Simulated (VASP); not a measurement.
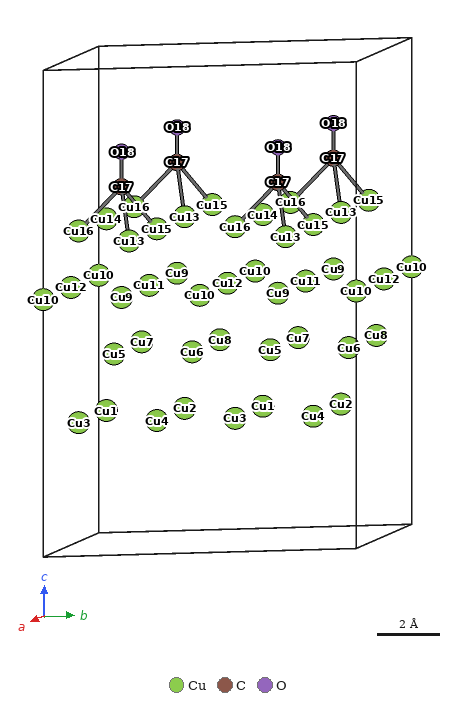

Fig. 1: The input geometry (ball-and-stick view of the 1 × 2 repeat of the cell, with the vacuum cut short, seen slightly off an axis; atoms are numbered from 1 in the order of the input). An atom can appear more than once, as a periodic image.

# Geometry relaxation of Cu16CO (part 1 of 7)

The run: geometry relaxation of Cu16CO (slab, 18 atoms in the cell). Method and program: Kohn-Sham DFT of a periodic cell, PBE, VASP PAW PBE potentials, recommended, no spin polarisation (VASP 6.6.1).

The structure derives from an entry of the Crystallography Open Database.

## OSZICAR
```
N       E                     dE             d eps       ncg     rms          rms(c)
DAV:   1     0.175161497255E+04    0.17516E+04   -0.72763E+04  1554   0.182E+03
DAV:   2     0.193322170663E+03   -0.15583E+04   -0.15061E+04  1554   0.429E+02
DAV:   3    -0.511277022920E+02   -0.24445E+03   -0.22862E+03  2016   0.213E+02
DAV:   4    -0.849821762336E+02   -0.33854E+02   -0.31796E+02  2404   0.801E+01
DAV:   5    -0.870428093336E+02   -0.20606E+01   -0.19811E+01  2292   0.227E+01    0.337E+01
DAV:   6    -0.842993423086E+02    0.27435E+01   -0.20575E+02  1847   0.157E+02    0.221E+01
DAV:   7    -0.728847726754E+02    0.11415E+02   -0.61234E+01  2020   0.149E+02    0.114E+01
DAV:   8    -0.716543520039E+02    0.12304E+01   -0.39709E+01  2286   0.959E+01    0.539E+00
DAV:   9    -0.713108646072E+02    0.34349E+00   -0.99075E+00  2239   0.465E+01    0.267E+00
DAV:  10    -0.715047029915E+02   -0.19384E+00   -0.39316E+00  2360   0.342E+01    0.359E+00
DAV:  11    -0.714956978688E+02    0.90051E-02   -0.16655E+00  1772   0.245E+01    0.233E+00
DAV:  12    -0.714235895457E+02    0.72108E-01   -0.42729E-01  2228   0.104E+01    0.894E-01
DAV:  13    -0.714211635875E+02    0.24260E-02   -0.17289E-01  2012   0.625E+00    0.513E-01
DAV:  14    -0.714238292364E+02   -0.26656E-02   -0.88613E-02  1800   0.409E+00    0.312E-01
DAV:  15    -0.714243346557E+02   -0.50542E-03   -0.29269E-02  2044   0.193E+00    0.355E-01
DAV:  16    -0.714209193839E+02    0.34153E-02   -0.19213E-02  1868   0.181E+00    0.127E-01
DAV:  17    -0.714207557984E+02    0.16359E-03   -0.39365E-03  2036   0.109E+00    0.639E-02
DAV:  18    -0.714207789396E+02   -0.23141E-04   -0.10073E-03  2228   0.537E-01    0.557E-02
DAV:  19    -0.714208169945E+02   -0.38055E-04   -0.40436E-04  1844   0.354E-01    0.436E-02
DAV:  20    -0.714209423364E+02   -0.12534E-03   -0.38635E-04  1775   0.391E-01    0.173E-02
DAV:  21    -0.714210588822E+02   -0.11655E-03   -0.12110E-04  1950   0.137E-01    0.199E-02
DAV:  22    -0.714211138502E+02   -0.54968E-04   -0.29834E-05  1861   0.826E-02    0.115E-02
DAV:  23    -0.714212849481E+02   -0.17110E-03   -0.74774E-05  1888   0.113E-01    0.186E-02
DAV:  24    -0.714213297539E+02   -0.44806E-04   -0.12686E-05  1884   0.496E-02    0.154E-02
DAV:  25    -0.714213801743E+02   -0.50420E-04   -0.17766E-05  1846   0.663E-02    0.422E-03
DAV:  26    -0.714214270709E+02   -0.46897E-04   -0.75975E-06  1782   0.343E-02    0.510E-03
DAV:  27    -0.714214411777E+02   -0.14107E-04   -0.22699E-06  1140   0.219E-02    0.327E-03
DAV:  28    -0.714214547777E+02   -0.13600E-04   -0.76709E-07  1085   0.125E-02    0.246E-03
DAV:  29    -0.714214677269E+02   -0.12949E-04   -0.71804E-07  1093   0.105E-02    0.146E-03
DAV:  30    -0.714214715772E+02   -0.38504E-05   -0.41734E-07  1070   0.717E-03    0.814E-04
DAV:  31    -0.714214728811E+02   -0.13038E-05   -0.24871E-07  1029   0.557E-03    0.694E-04
DAV:  32    -0.714214733368E+02   -0.45572E-06   -0.23747E-07  1053   0.584E-03
   1 F= -.71421473E+02 E0= -.71424254E+02  d E =-.714215E+02
       N       E                     dE             d eps       ncg     rms          rms(c)
DAV:   1    -0.700190045996E+02    0.14025E+01   -0.15358E+02  1554   0.266E+01    0.382E+00
DAV:   2    -0.720570667203E+02   -0.20381E+01   -0.20928E+01  2921   0.533E+01    0.675E+00
DAV:   3    -0.702087979619E+02    0.18483E+01   -0.10941E+01  2788   0.586E+01    0.289E+00
DAV:   4    -0.701943118926E+02    0.14486E-01   -0.20606E+00  2660   0.303E+01    0.203E+00
DAV:   5    -0.701262148713E+02    0.68097E-01   -0.14468E+00  2948   0.202E+01    0.106E+00
DAV:   6    -0.701096329291E+02    0.16582E-01   -0.40907E-01  2561   0.104E+01    0.700E-01
DAV:   7    -0.701075225960E+02    0.21103E-02   -0.70778E-02  1880   0.726E+00    0.333E-01
DAV:   8    -0.701104647664E+02   -0.29422E-02   -0.30952E-02  1757   0.285E+00    0.181E-01
DAV:   9    -0.701115384380E+02   -0.10737E-02   -0.57830E-03  1806   0.132E+00    0.108E-01
DAV:  10    -0.701127517438E+02   -0.12133E-02   -0.38179E-03  1872   0.118E+00    0.991E-02
DAV:  11    -0.701130041313E+02   -0.25239E-03   -0.10764E-03  1942   0.573E-01    0.621E-02
DAV:  12    -0.701131709998E+02   -0.16687E-03   -0.46130E-04  2150   0.347E-01    0.357E-02
DAV:  13    -0.701133906208E+02   -0.21962E-03   -0.22668E-04  2208   0.212E-01    0.187E-02
DAV:  14    -0.701137224173E+02   -0.33180E-03   -0.16327E-04  1698   0.123E-01    0.176E-02
DAV:  15    -0.701138703154E+02   -0.14790E-03   -0.41775E-05  2255   0.820E-02    0.116E-02
DAV:  16    -0.701139624365E+02   -0.92121E-04   -0.24060E-05  2122   0.793E-02    0.101E-02
DAV:  17    -0.701140299286E+02   -0.67492E-04   -0.20134E-05  2096   0.541E-02    0.898E-03
DAV:  18    -0.701140690093E+02   -0.39081E-04   -0.12899E-05  1841   0.316E-02    0.655E-03
DAV:  19    -0.701140814526E+02   -0.12443E-04   -0.18522E-06  1182   0.269E-02    0.450E-03
DAV:  20    -0.701140928099E+02   -0.11357E-04   -0.13596E-06  1072   0.208E-02    0.298E-03
DAV:  21    -0.701141023506E+02   -0.95407E-05   -0.20073E-06  1135   0.151E-02    0.389E-03
DAV:  22    -0.701141077440E+02   -0.53934E-05   -0.76318E-07  1061   0.149E-02    0.240E-03
DAV:  23    -0.701141100435E+02   -0.22995E-05   -0.49668E-07  1045   0.950E-03    0.148E-03
DAV:  24    -0.701141116915E+02   -0.16480E-05   -0.56118E-07  1015   0.669E-03    0.950E-04
DAV:  25    -0.701141126058E+02   -0.91432E-06   -0.50071E-07  1028   0.650E-03
   2 F= -.70114113E+02 E0= -.70116464E+02  d E =0.130736E+01
       N       E                     dE             d eps       ncg     rms          rms(c)
DAV:   1    -0.709406458000E+02   -0.82653E+00   -0.11036E+02  1589   0.294E+01    0.309E+00
DAV:   2    -0.719486685014E+02   -0.10080E+01   -0.10858E+01  2664   0.251E+01    0.397E+00
DAV:   3    -0.717721864630E+02    0.17648E+00   -0.74545E+00  2533   0.427E+01    0.313E+00
DAV:   4    -0.715302644467E+02    0.24192E+00   -0.27110E+00  2060   0.298E+01    0.163E+00
DAV:   5    -0.714855454731E+02    0.44719E-01   -0.20179E-01  2495   0.840E+00    0.977E-01
DAV:   6    -0.714653048160E+02    0.20241E-01   -0.17821E-01  1860   0.108E+01    0.635E-01
DAV:   7    -0.714586433584E+02    0.66615E-02   -0.54219E-02  1975   0.545E+00    0.198E-01
DAV:   8    -0.714603839520E+02   -0.17406E-02   -0.28907E-02  1796   0.266E+00    0.215E-01
DAV:   9    -0.714605980924E+02   -0.21414E-03   -0.67980E-03  1821   0.141E+00    0.158E-01
DAV:  10    -0.714601421147E+02    0.45598E-03   -0.40195E-03  1840   0.137E+00    0.655E-02
DAV:  11    -0.714600307877E+02    0.11133E-03   -0.12755E-03  2037   0.373E-01    0.450E-02
DAV:  12    -0.714600487865E+02   -0.17999E-04   -0.57206E-04  1773   0.400E-01    0.473E-02
DAV:  13    -0.714600817900E+02   -0.33004E-04   -0.15396E-04  1847   0.238E-01    0.417E-02
DAV:  14    -0.714601239011E+02   -0.42111E-04   -0.90248E-05  1855   0.212E-01    0.188E-02
DAV:  15    -0.714603338174E+02   -0.20992E-03   -0.79310E-05  2227   0.106E-01    0.102E-02
DAV:  16    -0.714604174574E+02   -0.83640E-04   -0.17178E-05  1788   0.734E-02    0.121E-02
DAV:  17    -0.714605289900E+02   -0.11153E-03   -0.11289E-05  1937   0.585E-02    0.982E-03
DAV:  18    -0.714605715330E+02   -0.42543E-04   -0.58465E-06  1399   0.437E-02    0.444E-03
DAV:  19    -0.714606108577E+02   -0.39325E-04   -0.31309E-06  1398   0.193E-02    0.521E-03
DAV:  20    -0.714606406724E+02   -0.29815E-04   -0.12902E-06  1158   0.163E-02    0.450E-03
DAV:  21    -0.714606563445E+02   -0.15672E-04   -0.80917E-07  1127   0.123E-02    0.346E-03
DAV:  22    -0.714606673465E+02   -0.11002E-04   -0.50644E-07  1014   0.961E-03    0.213E-03
DAV:  23    -0.714606736956E+02   -0.63490E-05   -0.45434E-07  1024   0.919E-03    0.114E-03
DAV:  24    -0.714606769778E+02   -0.32823E-05   -0.61274E-07   993   0.577E-03    0.114E-03
DAV:  25    -0.714606781511E+02   -0.11733E-05   -0.21702E-07  1044   0.506E-03    0.764E-04
DAV:  26    -0.714606791028E+02   -0.95168E-06   -0.90964E-08   970   0.338E-03
   3 F= -.71460679E+02 E0= -.71463631E+02  d E =-.392058E-01
       N       E                     dE             d eps       ncg     rms          rms(c)
DAV:   1    -0.714611451949E+02   -0.46704E-03   -0.22531E-02  1603   0.334E-01    0.562E-02
DAV:   2    -0.714612617643E+02   -0.11657E-03   -0.16419E-03  2644   0.326E-01    0.476E-02
DAV:   3    -0.714613026532E+02   -0.40889E-04   -0.25032E-03  2434   0.820E-01    0.577E-02
DAV:   4    -0.714611884582E+02    0.11420E-03   -0.93416E-04  1904   0.603E-01    0.202E-02
DAV:   5    -0.714611797100E+02    0.87481E-05   -0.35587E-05  2246   0.866E-02    0.758E-03
DAV:   6    -0.714611781704E+02    0.15397E-05   -0.14562E-05  1864   0.786E-02    0.513E-03
DAV:   7    -0.714611777751E+02    0.39524E-06   -0.27351E-06  1116   0.393E-02
   4 F= -.71461178E+02 E0= -.71464115E+02  d E =-.397044E-01
       N       E                     dE             d eps       ncg     rms          rms(c)
DAV:   1    -0.714611824867E+02   -0.43163E-05   -0.85632E-04  1835   0.736E-02    0.109E-02
DAV:   2    -0.714611858483E+02   -0.33617E-05   -0.46959E-05  2228   0.446E-02    0.814E-03
DAV:   3    -0.714611882688E+02   -0.24204E-05   -0.55625E-05  1303   0.118E-01    0.104E-02
DAV:   4    -0.714611852348E+02    0.30340E-05   -0.58642E-05  1167   0.140E-01    0.575E-03
DAV:   5    -0.714611841434E+02    0.10913E-05   -0.57907E-06  1086   0.537E-02    0.200E-03
DAV:   6    -0.714611842048E+02   -0.61351E-07   -0.10581E-06   982   0.265E-02
   5 F= -.71461184E+02 E0= -.71464118E+02  d E =-.397109E-01
       N       E                     dE             d eps       ncg     rms          rms(c)
DAV:   1    -0.714742635809E+02   -0.13079E-01   -0.49709E+00  1603   0.728E+00    0.336E-01
DAV:   2    -0.714840882636E+02   -0.98247E-02   -0.11116E-01  2358   0.256E+00    0.324E-01
DAV:   3    -0.714829274806E+02    0.11608E-02   -0.94090E-03  1713   0.147E+00    0.170E-01
DAV:   4    -0.714838138404E+02   -0.88636E-03   -0.13174E-02  1908   0.214E+00    0.198E-01
DAV:   5    -0.714830406912E+02    0.77315E-03   -0.17347E-02  2141   0.235E+00    0.115E-01
DAV:   6    -0.714828866681E+02    0.15402E-03   -0.45455E-03  3008   0.117E+00    0.479E-02
DAV:   7    -0.714828681766E+02    0.18492E-04   -0.11970E-03  2701   0.573E-01    0.221E-02
DAV:   8    -0.714828669134E+02    0.12632E-05   -0.20960E-04  1837   0.260E-01    0.175E-02
DAV:   9    -0.714828664907E+02    0.42270E-06   -0.62483E-05  1790   0.144E-01    0.109E-02
DAV:  10    -0.714828658276E+02    0.66315E-06   -0.18865E-05  1692   0.654E-02    0.413E-03
DAV:  11    -0.714828656676E+02    0.15996E-06   -0.37870E-06  1174   0.318E-02
   6 F= -.71482866E+02 E0= -.71485872E+02  d E =-.216815E-01
       N       E                     dE             d eps       ncg     rms          rms(c)
DAV:   1    -0.714407515366E+02    0.42114E-01   -0.34387E+01  1603   0.194E+01    0.904E-01
DAV:   2    -0.715200154430E+02   -0.79264E-01   -0.88328E-01  2366   0.755E+00    0.886E-01
DAV:   3    -0.715103956708E+02    0.96198E-02   -0.55438E-02  1752   0.484E+00    0.438E-01
DAV:   4    -0.715100904305E+02    0.30524E-03   -0.15101E-02  1847   0.217E+00    0.312E-01
DAV:   5    -0.715110913166E+02   -0.10009E-02   -0.21291E-02  1913   0.334E+00    0.264E-01
DAV:   6    -0.715136749952E+02   -0.25837E-02   -0.78858E-02  1908   0.507E+00    0.309E-01
DAV:   7    -0.715097493982E+02    0.39256E-02   -0.42938E-02  2966   0.334E+00    0.486E-02
DAV:   8    -0.715097458871E+02    0.35110E-05   -0.25581E-03  2814   0.651E-01    0.438E-02
DAV:   9    -0.715097605587E+02   -0.14672E-04   -0.41376E-04  1759   0.314E-01    0.297E-02
DAV:  10    -0.715097559826E+02    0.45760E-05   -0.14312E-04  1711   0.169E-01    0.180E-02
DAV:  11    -0.715097555792E+02    0.40341E-06   -0.53943E-05  2000   0.578E-02    0.112E-02
DAV:  12    -0.715097570282E+02   -0.14490E-05   -0.95143E-06  1892   0.431E-02    0.705E-03
DAV:  13    -0.715097579359E+02   -0.90775E-06   -0.46776E-06  1534   0.466E-02
   7 F= -.71509758E+02 E0= -.71512840E+02  d E =-.485737E-01
       N       E                     dE             d eps       ncg     rms          rms(c)
DAV:   1    -0.715093910515E+02    0.36598E-03   -0.36695E-01  1610   0.197E+00    0.861E-02
DAV:   2    -0.715100244752E+02   -0.63342E-03   -0.71303E-03  2316   0.571E-01    0.742E-02
DAV:   3    -0.715099808412E+02    0.43634E-04   -0.62125E-04  1782   0.252E-01    0.444E-02
DAV:   4    -0.715100784584E+02   -0.97617E-04   -0.14706E-03  1870   0.692E-01    0.610E-02
DAV:   5    -0.715099769195E+02    0.10154E-03   -0.11789E-03  1974   0.618E-01    0.240E-02
DAV:   6    -0.715099787395E+02   -0.18200E-05   -0.15336E-04  3022   0.222E-01    0.118E-02
DAV:   7    -0.715099770533E+02    0.16862E-05   -0.55141E-05  2700   0.144E-01    0.590E-03
DAV:   8    -0.715099773499E+02   -0.29658E-06   -0.85643E-06  1695   0.606E-02
   8 F= -.71509977E+02 E0= -.71513056E+02  d E =-.487931E-01
       N       E                     dE             d eps       ncg     rms          rms(c)
DAV:   1    -0.715106595911E+02   -0.68254E-03   -0.14902E+00  1603   0.398E+00    0.164E-01
DAV:   2    -0.715133956931E+02   -0.27361E-02   -0.29618E-02  2337   0.117E+00    0.126E-01
DAV:   3    -0.715137950394E+02   -0.39935E-03   -0.84529E-03  1828   0.168E+00    0.142E-01
DAV:   4    -0.715133851415E+02    0.40990E-03   -0.81288E-03  1868   0.164E+00    0.818E-02
DAV:   5    -0.715133005637E+02    0.84578E-04   -0.15156E-03  2742   0.739E-01    0.428E-02
DAV:   6    -0.715133150738E+02   -0.14510E-04   -0.46791E-04  2573   0.350E-01    0.187E-02
DAV:   7    -0.715133112458E+02    0.38280E-05   -0.13630E-04  1838   0.237E-01    0.114E-02
DAV:   8    -0.715133110561E+02    0.18971E-06   -0.32860E-05  1831   0.117E-01    0.528E-03
DAV:   9    -0.715133108370E+02    0.21908E-06   -0.93961E-06  1656   0.379E-02
   9 F= -.71513311E+02 E0= -.71516396E+02  d E =-.333349E-02
       N       E                     dE             d eps       ncg     rms          rms(c)
DAV:   1    -0.715119022873E+02    0.14088E-02   -0.15501E+00  1603   0.407E+00    0.167E-01
DAV:   2    -0.715147596442E+02   -0.28574E-02   -0.30874E-02  2351   0.118E+00    0.127E-01
DAV:   3    -0.715151501736E+02   -0.39053E-03   -0.82880E-03  1828   0.166E+00    0.143E-01
DAV:   4    -0.715147506337E+02    0.39954E-03   -0.80590E-03  1854   0.164E+00    0.831E-02
DAV:   5    -0.715146657042E+02    0.84930E-04   -0.16026E-03  2712   0.761E-01    0.442E-02
DAV:   6    -0.715146756844E+02   -0.99802E-05   -0.52133E-04  2599   0.373E-01    0.196E-02
DAV:   7    -0.715146703814E+02    0.53030E-05   -0.15174E-04  1840   0.246E-01    0.115E-02
DAV:   8    -0.715146705535E+02   -0.17208E-06   -0.35025E-05  1847   0.119E-01    0.557E-03
DAV:   9    -0.715146705097E+02    0.43732E-07   -0.10546E-05  1686   0.400E-02    0.295E-03
DAV:  10    -0.715146706808E+02   -0.17105E-06   -0.24889E-06  1024   0.256E-02
  10 F= -.71514671E+02 E0= -.71517757E+02  d E =-.469333E-02
       N       E                     dE             d eps       ncg     rms          rms(c)
DAV:   1    -0.715151738659E+02   -0.50336E-03   -0.16922E-01  1561   0.133E+00    0.744E-02
DAV:   2    -0.715156335947E+02   -0.45973E-03   -0.56210E-03  2718   0.668E-01    0.887E-02
DAV:   3    -0.715155184129E+02    0.11518E-03   -0.38048E-03  2065   0.105E+00    0.715E-02
DAV:   4    -0.715154517730E+02    0.66640E-04   -0.73332E-04  1872   0.555E-01    0.419E-02
DAV:   5    -0.715154487414E+02    0.30316E-05   -0.20393E-04  1953   0.161E-01    0.160E-02
DAV:   6    -0.715154451672E+02    0.35742E-05   -0.11563E-04  1840   0.225E-01    0.129E-02
DAV:   7    -0.715154450655E+02    0.10171E-06   -0.21205E-05  1903   0.107E-01    0.479E-03
DAV:   8    -0.715154458883E+02   -0.82278E-06   -0.19414E-05  1687   0.759E-02    0.450E-03
DAV:   9    -0.715154465760E+02   -0.68769E-06   -0.26119E-06  1182   0.292E-02
  11 F= -.71515447E+02 E0= -.71518536E+02  d E =-.775895E-03
       N       E                     dE             d eps       ncg     rms          rms(c)
DAV:   1    -0.715154488475E+02   -0.29592E-05   -0.25967E-04  1851   0.595E-02    0.310E-03
DAV:   2    -0.715154497619E+02   -0.91440E-06   -0.57539E-06  1677   0.168E-02
  12 F= -.71515450E+02 E0= -.71518540E+02  d E =-.779081E-03
       N       E                     dE             d eps       ncg     rms          rms(c)
DAV:   1    -0.715157036385E+02   -0.25479E-03   -0.19970E-02  1561   0.447E-01    0.259E-02
DAV:   2    -0.715157446060E+02   -0.40967E-04   -0.43832E-04  2380   0.105E-01    0.173E-02
DAV:   3    -0.715157451705E+02   -0.56448E-06   -0.28437E-05  1703   0.802E-02    0.124E-02
DAV:   4    -0.715157568184E+02   -0.11648E-04   -0.18688E-04  1850   0.240E-01    0.194E-02
DAV:   5    -0.715157444622E+02    0.12356E-04   -0.10167E-04  1518   0.187E-01    0.456E-03
DAV:   6    -0.715157448538E+02   -0.39162E-06   -0.23073E-06  1034   0.439E-02
  13 F= -.71515745E+02 E0= -.71518834E+02  d E =-.295092E-03
       N       E                     dE             d eps       ncg     rms          rms(c)
DAV:   1    -0.715161961568E+02   -0.45169E-03   -0.17976E-01  1561   0.134E+00    0.770E-02
DAV:   2    -0.715165574168E+02   -0.36126E-03   -0.39793E-03  2345   0.326E-01    0.516E-02
DAV:   3    -0.715166031181E+02   -0.45701E-04   -0.92356E-04  2014   0.494E-01    0.500E-02
DAV:   4    -0.715165687320E+02    0.34386E-04   -0.15269E-03  1881   0.692E-01    0.405E-02
DAV:   5    -0.715165402050E+02    0.28527E-04   -0.27958E-04  2385   0.331E-01    0.135E-02
DAV:   6    -0.715165425474E+02   -0.23424E-05   -0.34754E-05  2233   0.136E-01    0.798E-03
DAV:   7    -0.715165422902E+02    0.25726E-06   -0.11413E-05  1825   0.852E-02    0.310E-03
DAV:   8    -0.715165422967E+02   -0.65193E-08   -0.25021E-06   942   0.307E-02
  14 F= -.71516542E+02 E0= -.71519630E+02  d E =-.109253E-02
       N       E                     dE             d eps       ncg     rms          rms(c)
DAV:   1    -0.715163889242E+02    0.15337E-03   -0.71861E-01  1561   0.268E+00    0.154E-01
DAV:   2    -0.715178251215E+02   -0.14362E-02   -0.15928E-02  2373   0.646E-01    0.102E-01
```

Timing: the PBE relaxation behind this (18 atoms in its input) needed 40 min of wall time on 4 MPI ranks of AMD EPYC 7R13 (Zen 3). The command was `mpirun -np 4 vasp_std > vasp.out`. The host was shared, so the time is rough.
